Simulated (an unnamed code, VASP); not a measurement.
# W4S8NF3 in two plane-wave programs

Wanted: the spread between two codes on one cell, functional and k mesh. The structure shown is the end of the VASP relaxation below.

Program: the unnamed code. Level of theory: plane waves, with VASP 6.6.1 beside it; single point at RPBE with D3(BJ). Results are calculated unless marked as measured.

**1. The starting structure**

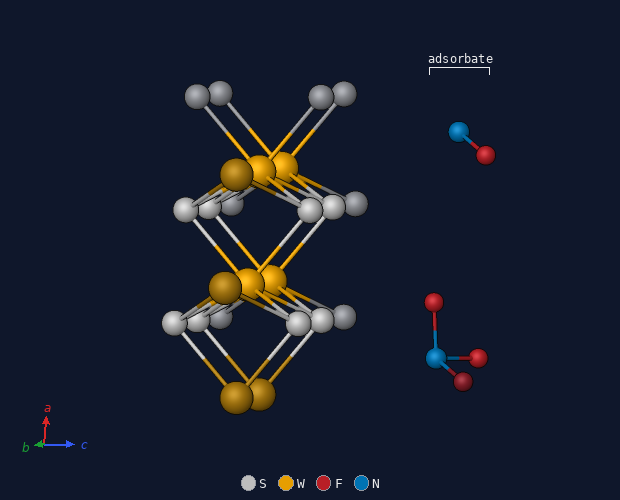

Start, viewed from the side, with the c axis across the page; sulfur light grey, tungsten orange, fluorine red, nitrogen blue. Some periodic images of atoms are drawn too.

The cell holds 16 atoms: 8 S, 4 W, 3 F and 1 N. Cell: a = 6.316 Å, b = 6.316 Å, c = 22.827 Å, α = 90.0°, β = 90.0°, γ = 120.0°. It derives from WS2. NF3 (tilted) over a top site of the (0 0 1) slab of WS2, cut from the database cell (so at first; earlier steps may have moved the atoms). Vacuum lies along c.

**2. VASP: relaxation, RPBE with D3(BJ)**

This run makes the geometry at which the two programs are then compared.

Lines of VASP's logs that name or quote its potential files are left out.

Contents of INCAR:

```
SYSTEM = W4S8NF3
PREC = Normal
ENCUT = 400
EDIFF = 1E-05
NELM = 120
ISMEAR = 0
SIGMA = 0.05
LREAL = Auto
ALGO = Fast
GGA = RP
IVDW = 12
NBANDS = 65
LORBIT = 11
LWAVE = .FALSE.
LCHARG = .FALSE.
NCORE = 4
IBRION = 2
NSW = 60
ISIF = 2
EDIFFG = -0.03
POTIM = 0.4
MAXMIX = 40
IDIPOL = 3
LDIPOL = .TRUE.
DIPOL = 0.5 0.5 0.469
ISYM = 0
```

Contents of POSCAR:

```
W4S8NF3
1.0
    6.3160015371      0.0000000000      0.0000000000
   -3.1580007687      5.4698177815      0.0000000000
    0.0000000000      0.0000000000     22.8267553070
S W F N
8 4 3 1
Selective dynamics
Direct
    0.6666666700      0.3333333300      0.3478374300  F F F
    0.6666666700      0.8333333300      0.3478374300  F F F
    0.1666666700      0.3333333300      0.3478374300  F F F
    0.1666666700      0.8333333300      0.3478374300  F F F
    0.6666666700      0.3333333300      0.4849727900  T T T
    0.6666666700      0.8333333300      0.4849727900  T T T
    0.1666666700      0.3333333300      0.4849727900  T T T
    0.1666666700      0.8333333300      0.4849727900  T T T
    0.3333333300      0.1666666700      0.4172286300  T T T
    0.3333333300      0.6666666700      0.4172286300  T T T
    0.8333333300      0.1666666700      0.4172286300  T T T
    0.8333333300      0.6666666700      0.4172286300  T T T
    0.0724623400      0.5885925800      0.6520968500  T T T
   -0.0242580700      0.8729714200      0.6521625700  T T T
    0.1666666700      0.8333333300      0.5778462700  T T T
   -0.0098438300      0.7064982900      0.6178212900  T T T
```

Contents of KPOINTS:

```
Automatic mesh
0
Gamma
3 3 1
0 0 0
```

Potentials, in the order of the species: S, W, F and N (PBE family, release 64).

Run with:

```bash
$ mpirun -np 4 vasp_std
```

Numbers of over 12 decimals in the logs are rounded to 6 here.

What it wrote:

```text
[banner, memory and clock lines left out]
running    4 mpi-ranks, on    1 nodes
 distrk:  each k-point on    4 cores,    1 groups
 distr:  one band on    4 cores,    1 groups

 POSCAR found type information on POSCAR S W F N
 POSCAR found :  4 types and      16 ions
|                                                                             |
|               ----> ADVICE to this user running VASP <----                  |
|                                                                             |
|     You enforced a specific xc type in the INCAR file but a different       |
|     [... a line on the potential file left out ...]
|     I HOPE YOU KNOW WHAT YOU ARE DOING!                                     |
|                                                                             |

 LDA part: xc-table for (Slater+PW92), standard interpolation
 POSCAR, INCAR and KPOINTS ok, starting setup
 FFT: planning ... GRIDC
 FFT: planning ... GRID_SOFT
 FFT: planning ... GRID
 WAVECAR not read
 entering main loop
       N       E                     dE             d eps       ncg     rms          rms(c)
DAV:   1     0.769853680684E+03    0.76985E+03   -0.33013E+04   690   0.961E+02
DAV:   2     0.340631412913E+01   -0.76645E+03   -0.73982E+03   948   0.244E+02
DAV:   3    -0.107115425575E+03   -0.11052E+03   -0.10952E+03   764   0.104E+02
DAV:   4    -0.110367896711E+03   -0.32525E+01   -0.32249E+01   876   0.192E+01
DAV:   5    -0.110468278992E+03   -0.10038E+00   -0.10020E+00   924   0.304E+00    0.574E+01
RMM:   6    -0.103766318943E+03    0.67020E+01   -0.19626E+01   658   0.131E+01    0.232E+01
RMM:   7    -0.103078084911E+03    0.68823E+00   -0.60630E+00   655   0.838E+00    0.143E+01
RMM:   8    -0.103158278875E+03   -0.80194E-01   -0.25174E+00   681   0.486E+00    0.335E+00
RMM:   9    -0.103093848384E+03    0.64430E-01   -0.40417E-01   667   0.272E+00    0.204E+00
RMM:  10    -0.103082366220E+03    0.11482E-01   -0.13971E-01   710   0.113E+00    0.152E+00
RMM:  11    -0.103081182616E+03    0.11836E-02   -0.35971E-02   798   0.554E-01    0.848E-01
RMM:  12    -0.103079975468E+03    0.12071E-02   -0.88466E-03   763   0.275E-01    0.748E-01
RMM:  13    -0.103079149570E+03    0.82590E-03   -0.34110E-03   773   0.168E-01    0.611E-01
RMM:  14    -0.103078944655E+03    0.20492E-03   -0.38127E-03   733   0.155E-01    0.191E-01
RMM:  15    -0.103078948385E+03   -0.37303E-05   -0.12324E-03   732   0.909E-02    0.559E-02
RMM:  16    -0.103079095907E+03   -0.14752E-03   -0.42317E-04   689   0.645E-02    0.511E-02
RMM:  17    -0.103079355451E+03   -0.25954E-03   -0.15739E-04   662   0.389E-02    0.224E-02
RMM:  18    -0.103079561740E+03   -0.20629E-03   -0.11724E-04   600   0.262E-02    0.534E-02
RMM:  19    -0.103079677188E+03   -0.11545E-03   -0.38810E-05   481   0.154E-02    0.308E-02
RMM:  20    -0.103079796153E+03   -0.11897E-03   -0.26301E-05   441   0.135E-02    0.261E-02
RMM:  21    -0.103079829810E+03   -0.33657E-04   -0.78723E-06   406   0.831E-03    0.169E-02
RMM:  22    -0.103079859155E+03   -0.29345E-04   -0.48060E-06   389   0.685E-03    0.673E-03
RMM:  23    -0.103079886809E+03   -0.27653E-04   -0.37778E-06   380   0.568E-03    0.663E-03
RMM:  24    -0.103079891453E+03   -0.46442E-05   -0.12096E-06   317   0.360E-03
   1 F= -.12701349E+03 E0= -.12701349E+03  d E =-.127013E+03
[...]
2 F= -.12736394E+03 E0= -.12736394E+03  d E =-.350450E+00
[...]
3 F= -.12774550E+03 E0= -.12774550E+03  d E =-.732012E+00
[...]
4 F= -.12797874E+03 E0= -.12797874E+03  d E =-.233235E+00
[...]
5 F= -.12799450E+03 E0= -.12799450E+03  d E =-.248996E+00
[...]
6 F= -.12807580E+03 E0= -.12807580E+03  d E =-.813010E-01
[...]
7 F= -.12809191E+03 E0= -.12809191E+03  d E =-.974150E-01
 curvature:  -1.11 expect dE=-0.135E+00 dE for cont linesearch -0.303E-04
 trial: gam= 1.03054 g(F)=  0.121E+00 g(S)=  0.000E+00 ort = 0.208E-02 (trialstep = 0.595E+00)
 search vector abs. value=  0.294E+00
 bond charge predicted
       N       E                     dE             d eps       ncg     rms          rms(c)
DAV:   1    -0.103934538357E+03    0.18548E-01   -0.24605E+01   650   0.181E+01    0.124E+00
RMM:   2    -0.103989910970E+03   -0.55373E-01   -0.68032E-01   650   0.293E+00    0.515E-01
RMM:   3    -0.103994135000E+03   -0.42240E-02   -0.52560E-02   674   0.949E-01    0.268E-01
RMM:   4    -0.103995732986E+03   -0.15980E-02   -0.10929E-02   662   0.400E-01    0.162E-01
RMM:   5    -0.103995569960E+03    0.16303E-03   -0.24777E-03   651   0.185E-01    0.897E-02
RMM:   6    -0.103995943842E+03   -0.37388E-03   -0.66488E-04   666   0.873E-02    0.570E-02
RMM:   7    -0.103996137592E+03   -0.19375E-03   -0.17969E-04   630   0.400E-02    0.229E-02
RMM:   8    -0.103996225654E+03   -0.88062E-04   -0.75839E-05   576   0.239E-02    0.823E-03
RMM:   9    -0.103996234927E+03   -0.92735E-05   -0.16678E-05   417   0.130E-02
   8 F= -.12815640E+03 E0= -.12815640E+03  d E =-.644841E-01
 trial-energy change:   -0.064484  1 .order   -0.064032   -0.073481   -0.054582
[... the rest is left out ...]
```

Parts of OUTCAR (step 2):

```text
ion  position               nearest neighbor table
   1  0.667  0.333  0.348-  11 2.42   9 2.42  12 2.42
   2  0.667  0.833  0.348-  12 2.42  10 2.42  11 2.42
   3  0.167  0.333  0.348-   9 2.42  11 2.42  10 2.42
   4  0.167  0.833  0.348-  10 2.42  12 2.42   9 2.42
   5  0.667  0.333  0.485-  11 2.39   9 2.39  12 2.39
   6  0.667  0.833  0.485-  12 2.39  10 2.39  11 2.39
   7  0.167  0.333  0.485-   9 2.39  11 2.39  10 2.39
   8  0.167  0.833  0.485-  15 2.12  10 2.39  12 2.39   9 2.39
   9  0.333  0.167  0.417-   7 2.39   5 2.39   8 2.39   3 2.42   1 2.42   4 2.42  12 3.16  12 3.16
                            11 3.16  11 3.16  10 3.16  10 3.16
  10  0.333  0.667  0.417-   8 2.39   6 2.39   7 2.39   4 2.42   2 2.42   3 2.42  11 3.16  11 3.16
                            12 3.16  12 3.16   9 3.16   9 3.16
  11  0.833  0.167  0.417-   5 2.39   7 2.39   6 2.39   1 2.42   3 2.42   2 2.42  10 3.16  10 3.16
                             9 3.16   9 3.16  12 3.16  12 3.16
  12  0.833  0.667  0.417-   6 2.39   8 2.39   5 2.39   2 2.42   4 2.42   1 2.42   9 3.16   9 3.16
                            10 3.16  10 3.16  11 3.16  11 3.16
  13  0.072  0.589  0.652-  16 1.35
  14  0.976  0.873  0.652-  16 1.35
  15  0.167  0.833  0.578-  16 1.35   8 2.12
  16  0.990  0.706  0.618-  14 1.35  13 1.35  15 1.35

 Found      5 irreducible k-points:

   k-points           NKPTS =      5   k-points in BZ     NKDIM =      5   number of bands    NBANDS=     65

   dimension x,y,z NGX =    32 NGY =   32 NGZ =  112
   dimension x,y,z NGXF=    64 NGYF=   64 NGZF=  224

   ENCUT  =  400.0 eV  29.40 Ry    5.42 a.u.  10.30 10.30 37.22*2*pi/ulx,y,z

   NELECT =      98.0000    total number of electrons

 k-points in reciprocal lattice and weights: Automatic mesh
   0.00000000  0.00000000  0.00000000       0.111
   0.33333333 -0.00000000  0.00000000       0.222
   0.00000000  0.33333333  0.00000000       0.222
  -0.33333333  0.33333333  0.00000000       0.222
   0.33333333  0.33333333  0.00000000       0.222

 Edisp (eV)  -23.89985

 dipolmoment           0.000000      0.000000      0.046092 electrons x Angstroem

 average (electrostatic) potential at core
       1 -93.8216       2 -93.8215       3 -93.8218       4 -93.8189       5 -93.8194
       6 -93.8206       7 -93.8227       8 -93.8130       9 -48.0071      10 -48.0078
      11 -48.0086      12 -48.0062      13 -84.2186      14 -84.2179      15 -84.2032
      16 -76.8728

 E-fermi :  -1.9178

 k-point     1 :       0.0000    0.0000    0.0000
  band No.  band energies     occupation
    ...
     45      -3.5375      2.00000
     46      -3.1892      2.00000
     47      -3.1889      2.00000
     48      -3.1837      2.00000
     49      -2.2451      2.00000
     50       0.6613      0.00000
     51       0.6635      0.00000
     52       0.6638      0.00000
     53       0.7234      0.00000
     54       0.7238      0.00000
    ...

 k-point     2 :       0.3333   -0.0000    0.0000
  band No.  band energies     occupation
    ...
     45      -3.6281      2.00000
     46      -3.4726      2.00000
     47      -2.8825      2.00000
     48      -2.8766      2.00000
     49      -2.5927      2.00000
     50       0.2438      0.00000
     51       0.3834      0.00000
     52       0.3916      0.00000
     53       0.3941      0.00000
     54       0.4503      0.00000
    ...

 k-point     3 :       0.0000    0.3333    0.0000
  band No.  band energies     occupation
    ...
     45      -3.6279      2.00000
     46      -3.4728      2.00000
     47      -2.8833      2.00000
     48      -2.8755      2.00000
     49      -2.5925      2.00000
     50       0.2438      0.00000
     51       0.3827      0.00000
     52       0.3907      0.00000
     53       0.3943      0.00000
     54       0.4491      0.00000
    ...

 Edisp (eV)  -23.90097

  Total     -22.09180   -22.09078    -3.97703    -0.06978    -0.11715    -0.14442
  in kB     -44.88305   -44.88097    -8.07998    -0.14176    -0.23801    -0.29341
  external pressure =      -32.61 kB  Pullay stress =        0.00 kB

  energy-cutoff  :      400.00
  volume of cell :      788.60
      direct lattice vectors                 reciprocal lattice vectors
     6.316001537  0.000000000  0.000000000     0.158328017  0.091410723  0.000000000
    -3.158000769  5.469817781  0.000000000     0.000000000  0.182821447  0.000000000
     0.000000000  0.000000000 22.826755307     0.000000000  0.000000000  0.043808241

 POSITION                                       TOTAL-FORCE (eV/Angst)
 -----------------------------------------------------------------------------------
      3.15800      1.82327      7.94000         0.002415     -0.005591     -0.017842
      1.57900      4.55818      7.94000        -0.001165     -0.000290     -0.016531
      0.00000      1.82327      7.94000        -0.006631     -0.005671     -0.017582
     -1.57900      4.55818      7.94000        -0.001769     -0.001704     -0.017698
      3.15814      1.82228     11.02960        -0.004825      0.009898      0.005020
      1.57859      4.55817     11.02980         0.004972     -0.006341      0.001911
     -0.00079      1.82261     11.03002         0.008449      0.006250     -0.001730
     -1.57922      4.55807     11.02371         0.002598      0.001510      0.003727
      1.57880      0.91249      9.48389         0.001186     -0.009407      0.010996
      0.00058      3.64574      9.48375        -0.004397      0.005889      0.017346
      4.73685      0.91133      9.48437         0.000142     -0.000068      0.018549
      3.15720      3.64578      9.48391         0.002776      0.002868      0.015762
     -1.65157      2.96374     15.26051         0.010474     -0.012215     -0.008546
      3.14331      4.55408     15.26849        -0.013631      0.009635     -0.005332
     -1.17674      4.94451     14.42468         0.001990      0.005280      0.018720
     -2.20389      3.96238     14.41801        -0.002583     -0.000044     -0.006769
 -----------------------------------------------------------------------------------
    total drift:                               -0.000606      0.006055      0.139984

  FREE ENERGIE OF THE ION-ELECTRON SYSTEM (eV)
  ---------------------------------------------------
  free  energy   TOTEN  =      -128.6365591536 eV

  energy  without entropy=     -128.6365591536  energy(sigma->0) =     -128.63655915

 reached required accuracy - stopping structural energy minimisation

 vacuum level on the upper side and lower side of the slab         3.299         3.074

 total charge
# of ion       s       p       d       tot
------------------------------------------
    1        1.362   2.386   0.000   3.748
    2        1.362   2.386   0.000   3.748
    3        1.362   2.386   0.000   3.748
    4        1.362   2.385   0.000   3.747
    5        1.362   2.386   0.000   3.748
    6        1.362   2.386   0.000   3.747
    7        1.362   2.386   0.000   3.748
    8        1.363   2.389   0.000   3.752
    9        0.582   0.744   4.284   5.610
   10        0.582   0.744   4.283   5.610
   11        0.582   0.744   4.283   5.609
   12        0.582   0.744   4.284   5.610
   13        1.802   4.273   0.000   6.075
   14        1.802   4.273   0.000   6.075
   15        1.802   4.273   0.000   6.075
   16        1.371   2.011   0.000   3.382
--------------------------------------------------
tot         20.001  36.896  17.134  74.031

[... 2 further parts left out ...]
```

CONTCAR:

```
W4S8NF3
   1.00000000000000
     6.3160015371000000    0.0000000000000000    0.0000000000000000
    -3.1580007687000000    5.4698177814999998    0.0000000000000000
     0.0000000000000000    0.0000000000000000   22.8267553069999991
  S               W               F               N
     8     4     3     1
Selective dynamics
Direct
     0.6666666699999979    0.3333333300000021    0.3478374299999984   F   F   F
     0.6666666699999979    0.8333333300000021    0.3478374299999984   F   F   F
     0.1666666699999979    0.3333333300000021    0.3478374299999984   F   F   F
     0.1666666699999979    0.8333333300000021    0.3478374299999984   F   F   F
     0.6665975264817500    0.3331515220734346    0.4831874008363038   T   T   T
     0.6666005191953968    0.8333303921932977    0.4831959269869274   T   T   T
     0.1664805726687123    0.3332124291336131    0.4832055966252245   T   T   T
     0.1666217814343306    0.8333128231030112    0.4829295409807849   T   T   T
     0.3333803092047193    0.1668229410987050    0.4154726468594972   T   T   T
     0.3333521566440660    0.6665202553503307    0.4154663804579885   T   T   T
     0.8332805983343583    0.1666104859291928    0.4154933986268485   T   T   T
     0.8331357228294538    0.6665265081904097    0.4154733018057572   T   T   T
     0.0094282158357001    0.5418355622062750    0.6685358962346335   T   T   T
     0.9139657393005161    0.8325830041971625    0.6688858470498357   T   T   T
     0.2656706585720759    0.9039622284129817    0.6319200110027912   T   T   T
     0.0132666297376548    0.7244073605107708    0.6316274790728236   T   T   T
```

(Continued in part 2 of 2.)

[Lines on the potential files, build, host, timing and source positions are cut from VASP's logs without a mark.]

[Logs are printed without paths, hosts, clocks, repeated set-up lines and the standing remarks that a program may print on its own settings, such as how far it seeks lower states.]

[Hosts, paths, dates, database ids (printed as entryN), source tags and the programs' standing remarks are cut or masked in the printed files.]
